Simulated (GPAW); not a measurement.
The Ag L₃ edge of atom 1 in AgCl (Pm-3m), with 8 Cl at 2.97 Å (cubic, site symmetry m-3m), was computed in 2 ways: excited-electron core hole (neutral cell) and no core hole. Program and functional: GPAW, LDA, Gaussian full width 2.4 eV up to 4 eV, rising linearly to 3.5 eV at 25 eV; cells of 2 and 8 atoms (the run without a hole in the smaller).

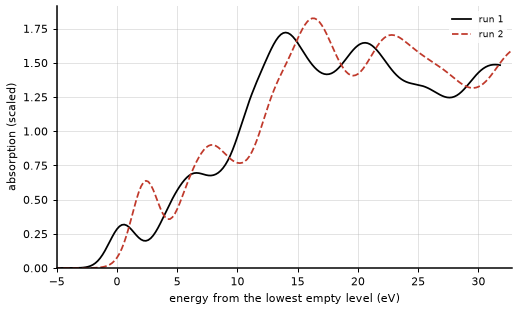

Each run is counted from its own lowest empty level or Fermi level and scaled to a mean of 1 over its first 20 eV.

Q: Which run is which?

Run 1: excited-electron core hole (neutral cell) (area from −2 to 6 eV 2.5, main maxima 0.6 eV (0.32), 14.0 eV (1.72) and 20.6 eV (1.65)). Run 2: no core hole (area from −2 to 6 eV 2.7, main maxima 2.4 eV (0.64), 7.8 eV (0.90), 16.2 eV (1.82) and 22.8 eV (1.70)). With each curve scaled to its own mean, the area from −2 to 6 eV with the hole is 2.5 against 2.7, and the centre of weight from −1 to 20 eV moves by +0.1 eV (first and strongest maxima below 20 eV: 2.4 eV (0.64), 7.8 eV (0.90) and 16.2 eV (1.82) without the hole, 0.6 eV (0.32) and 14.0 eV (1.72) with it); the shape changes all the same, by 18 % r.m.s.

Measured cost of the runs behind these results (GPAW, LDA, AgCl, cutoff 430 eV), all on 4 MPI ranks of Intel Xeon Platinum 8488C (Sapphire Rapids), shared host:

| run | atoms | k-mesh | spectrum's k-mesh | empty bands | core hole | wall time |
| --- | --- | --- | --- | --- | --- | --- |
| SCF | 2 | 7×7×7 | – | – | – | 5.7 s |
| core-level spectrum | 2 | 10×10×10 | 8×8×8 | 27 | – | 17 s |
| core-level spectrum | 8 | 5×5×5 | 5×5×5 | 99 | XCH | 34 s |

[Hosts, paths, dates, database ids (printed as entryN), source tags and the programs' standing remarks are cut or masked in the printed files.]

[Lists of maxima count a maximum above −3 eV only where it reaches 4 % of the highest in the window and stands out from its surroundings by 2 % of it (1.5 % where it reaches 55 %); shoulders and weaker maxima are passed over, and of the rest the first, up to two pre-edge ones and the few strongest are named.]
